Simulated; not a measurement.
# CdI₂: absorption of a single sheet

A sheet of CdI₂, a = 4.328 Å in the plane. Its cell was built from a single layer of CdBr₂, with all Br replaced by I. The program computed the response with PBE, for independent particles, on a mesh of 12 × 12 × 1 k-points, with Gaussian lines of 0.25 eV full width. The curve is for a free sheet in a vacuum, with light falling on it at a right angle.

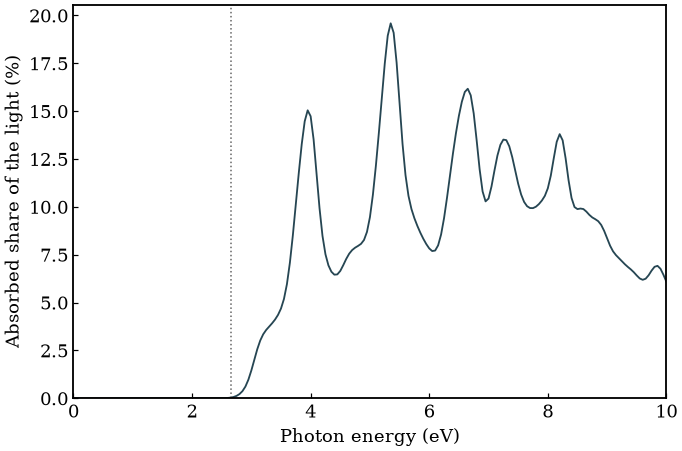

The dotted line marks the smallest vertical gap on the mesh, 2.66 eV. In the range drawn absorption is strongest at 5.3 eV, where the sheet takes up 19.6 % of the light. The first maximum lies at 4.0 eV with 15.0 %.

The attraction between electron and hole, which binds excitons especially strongly in sheets, is left out. Local fields are left out too. PBE as a rule gives too small a gap, which the missing attraction, strong in sheets, offsets in part. Spin–orbit coupling, sizeable for I, isn't included. Whether the sheet is stable in this form isn't tested.

Cost of the run (SCF and optical response, PBE, CdI2, 3 atoms, k-mesh 7×7×1, cutoff 420 eV, dense mesh 12×12×1): 16 s of wall time on 4 threads of Intel Xeon 6975P-C (Granite Rapids), shared host.
